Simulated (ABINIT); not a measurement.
# Beyond one shot: K2S (Fm-3m), part 3 of 3

How far does self-consistency move the gap of K2S (Fm-3m)?

ABINIT 10.8.3; PBE and many-body steps on it, plane waves. Known limits of the many-body steps: not at the basis limit; coarse k mesh.

So far. Step 10 (evGW, cycle 1): Against G0W0 in ABINIT (2×2×2 mesh, 78 bands, screening to 106.1 eV, Godby-Needs plasmon pole), the gap moves by +0.585 eV. Step 13 (evGW, cycle 2): Against the cycle before, the gap moves by +0.047 eV.

## Step 15: Screening, 2×2×2 mesh, 78 bands, screening to 106.1 eV

This step: RPA screening on PBE from quasiparticle energies, plane waves, norm-conserving pseudopotentials.

File run.abi:

```
acell 3*1.0 Angstrom
rprim 
  -0.000000000000 3.695500000000 3.695500000000
  3.695500000000 -0.000000000000 3.695500000000
  3.695500000000 3.695500000000 -0.000000000000
ntypat 2
znucl 19 16
natom 3
typat 1 1 2
xred 
  0.250000000000 0.250000000000 0.250000000000
  0.750000000000 0.750000000000 0.750000000000
  0.000000000000 0.000000000000 0.000000000000
pp_dirpath "pseudos"
pseudos "K.upf, S.upf"
ecut 33
ngkpt 2 2 2
nshiftk 1
shiftk 0 0 0
kptopt 1
chksymbreak 0
istwfk *1
occopt 1
irdwfk 1
optdriver 3
nband 78
ecuteps 3.9
inclvkb 2
awtr 1
symchi 1
irdqps 1
gwcalctyp 10
nqptdm 2
qptdm 
  0.5000000000 0.0000000000 0.0000000000
  0.5000000000 0.5000000000 0.0000000000
indata_prefix "in"
outdata_prefix "out"
tmpdata_prefix "tmp"
```

File mrgscr.stdin:

```
2
merged
q0_SCR
out_SCR
1
```

On the command line:

```
$ OMP_NUM_THREADS=1 mpirun -n 4 abinit run.abi > log; mrgscr < mrgscr.stdin
```

Numbers of over 12 decimals in the logs are rounded to 6 here.

The program printed:

```text
.Version 10.8.3 of ABINIT. v10.8.2 released Aug 2026.

 Symmetries : space group Fm -3 m (#225); Bravais cF (face-center cubic)
[... echo of the input left out ...]
== DATASET  1 ==================================================================
-   mpi_nproc: 4, omp_nthreads: 1 (-1 if OMP is not activated)

--- !DatasetInfo
iteration_state: {dtset: 1, }
dimensions: {natom: 3, nkpt: 3, mband: 78, nsppol: 1, nspinor: 1, nspden: 1, mpw: 6218, }
cutoff_energies: {ecut:  33.0, pawecutdg:  -1.0, }
[...]
q-point number  2        q = ( 0.500000, 0.500000, 0.000000) [r.l.u.]
--------------------------------------------------------------------------------
[... chi0 elements left out ...]
  Average fulfillment of the sum rule on Im[epsilon] for q-point    3 :     67.06  [%]

== END DATASET(S) ==============================================================
================================================================================

 -outvars: echo values of variables after computation  --------
           etotal      0.0000000000E+00
            nband          78
             nkpt           3
          spgroup         225
 [... the other variables as echoed above ...]

 Calculation completed.
```

Elapsed: 4.2 s, on 4 MPI ranks of Arm Neoverse V1, shared host; peak memory 0.59 GiB; 16 s of CPU time.

This step gave:

```yaml
plasma_frequency: 18.11 eV
plane_waves_in_the_screening_matrix: 259
```

This screening reads the quasiparticle levels of the cycle before.

## Step 16: evGW, cycle 3

This step: evGW on PBE, plane waves, norm-conserving pseudopotentials.

run.abi: that of step 15 with these lines changed.

```diff
@@ -24,14 +24,20 @@
 irdwfk 1
-optdriver 3
+optdriver 4
 nband 78
-ecuteps 3.9
-inclvkb 2
-awtr 1
-symchi 1
-irdqps 1
 gwcalctyp 10
-nqptdm 2
-qptdm 
+ecutsigx 33
+symsigma 1
+nkptgw 3
+kptgw 
+  0.0000000000 0.0000000000 0.0000000000
   0.5000000000 0.0000000000 0.0000000000
   0.5000000000 0.5000000000 0.0000000000
+bdgw 
+  10 18
+  10 18
+  10 18
+ecuteps 3.9
+irdscr 1
+ppmodel 1
+irdqps 1
 indata_prefix "in"
```

On the command line:

```
$ OMP_NUM_THREADS=1 mpirun -n 4 abinit run.abi > log
```

The program printed:

```text
.Version 10.8.3 of ABINIT. v10.8.2 released Aug 2026.

 Symmetries : space group Fm -3 m (#225); Bravais cF (face-center cubic)
[... echo of the input left out ...]
== DATASET  1 ==================================================================
-   mpi_nproc: 4, omp_nthreads: 1 (-1 if OMP is not activated)

--- !DatasetInfo
iteration_state: {dtset: 1, }
dimensions: {natom: 3, nkpt: 3, mband: 78, nsppol: 1, nspinor: 1, nspden: 1, mpw: 6218, }
cutoff_energies: {ecut:  33.0, pawecutdg:  -1.0, }
[...]
Convergence of QP corrections
 >>>>> For spin  1 <<<<<
.  kptgw no:  1; Maximum DeltaE = (   0.000   0.000) for band index:  4
.  kptgw no:  2; Maximum DeltaE = (   0.003   0.000) for band index:  8
.  kptgw no:  3; Maximum DeltaE = (   0.002  -0.000) for band index:  6

== END DATASET(S) ==============================================================
================================================================================

 -outvars: echo values of variables after computation  --------
           etotal      0.0000000000E+00
            nband          78
             nkpt           3
          spgroup         225
 [... the other variables as echoed above ...]

 Calculation completed.
```

Elapsed: 12 s, on 4 MPI ranks; peak memory 0.93 GiB.

This step gave:

```
quasiparticle gap on the points computed              : 4.357 eV
gap of the density functional on the mesh             : 2.395 eV
k of the valence top                                  : 0.5, 0.5, 0
k of the conduction bottom                            : 0, 0, 0
least direct quasiparticle gap on the computed points : 4.545 eV
```

Against the cycle before, the gap moves by +0.005 eV.

## Step 17: The runs together

Times are wall times on 4 MPI ranks of Arm Neoverse V1, shared host, good to a factor of about two. A run's time includes the screening step that it read.

| run | mesh | bands | screening cutoff (eV) | DFT gap (eV) | gap on the mesh (eV) | direct (eV) | ε∞ used | time |
| --- | --- | --- | --- | --- | --- | --- | --- | --- |
| G0W0 | 2×2×2 | 78 | 106.1 | 2.395 | 3.720 | 3.910 | 3.51 | 12 s |
| evGW0, cycle 1 | 2×2×2 | 78 | 106.1 | 2.395 | 4.035 | 4.221 | 3.51 | 18 s |
| evGW0, cycle 2 | 2×2×2 | 78 | 106.1 | 2.395 | 3.928 | 4.117 | 3.51 | 18 s |
| evGW0, cycle 3 | 2×2×2 | 78 | 106.1 | 2.395 | 3.935 | 4.124 | 3.51 | 18 s |
| evGW, cycle 1 | 2×2×2 | 78 | 106.1 | 2.395 | 4.305 | 4.493 | 2.94 | 21 s |
| evGW, cycle 2 | 2×2×2 | 78 | 106.1 | 2.395 | 4.352 | 4.540 | 2.85 | 21 s |
| evGW, cycle 3 | 2×2×2 | 78 | 106.1 | 2.395 | 4.357 | 4.545 | 2.83 | 21 s |

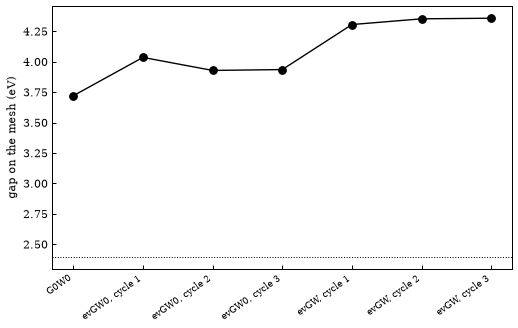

The gap through the cycles; the dotted line is the starting gap.

## Step 18: Outcome

| Quantity | Value |
| --- | --- |
| G0W0 | 3.720 eV |
| evGW0, cycle 1 | 4.035 eV |
| evGW0, cycle 2 | 3.928 eV |
| evGW0, cycle 3 | 3.935 eV |
| evGW, cycle 1 | 4.305 eV |
| evGW, cycle 2 | 4.352 eV |
| evGW, cycle 3 | 4.357 eV |
| known limits | not at the basis limit; coarse k mesh |

In words: Only the bands that the input lists are updated; the others, empty or deep, keep the functional's energies or take a rigid shift. The evGW loop starts from the last levels of evGW0, so its cycles and time come on top of those. evGW0 ends at 3.93 eV, +0.21 eV from G0W0, after 3 cycles that took 35 s beside the first screening; the last moved the gap by 0.007 eV. evGW ends at 4.36 eV, +0.64 eV from G0W0, after 3 cycles that took 63 s beside the first screening; the last moved the gap by 0.005 eV. The first cycle of evGW0 takes the full correction, without the factor Z, so it overshoots the one-shot value. Bands and cutoff are finite, so the gap is not at the basis limit. The miss can reach some tenths of an eV and take either sign; the mesh is an error of its own. In the G0W0 runs levels were corrected at 2 k points alone, so a gap called «on the mesh» is the least over those, and an edge elsewhere would be missed. The 2×2×2 mesh is coarse for this cell, which bears on the long-range parts of exchange and screening. In the updated screening the q = 0 part is built from Kohn-Sham bands under a rigid shift, the other q from the quasiparticle levels.

[Paths, hosts, dates, memory and timing lines, banners, echoed tables and standing remarks are left out of the program output.]

[Logs are printed without paths, hosts, clocks, repeated set-up lines and the standing remarks that a program may print on its own settings, such as how far it seeks lower states.]

[Runs of the session that timed out or met a known fault of the program may be left out.]

[Hosts, paths, dates, database ids (printed as entryN), source tags and the programs' standing remarks are cut or masked in the printed files.]

[G0W0 gaps are taken among the corrected bands and points alone; a level outside them can change the order at an edge.]

[Where the unnamed code stands beside ABINIT at settings called matched, ABINIT's density can come from a denser mesh and the files from another edition; pairs whose starting gaps differed by over 0.03 eV were left out, so agreement reads better than it is.]
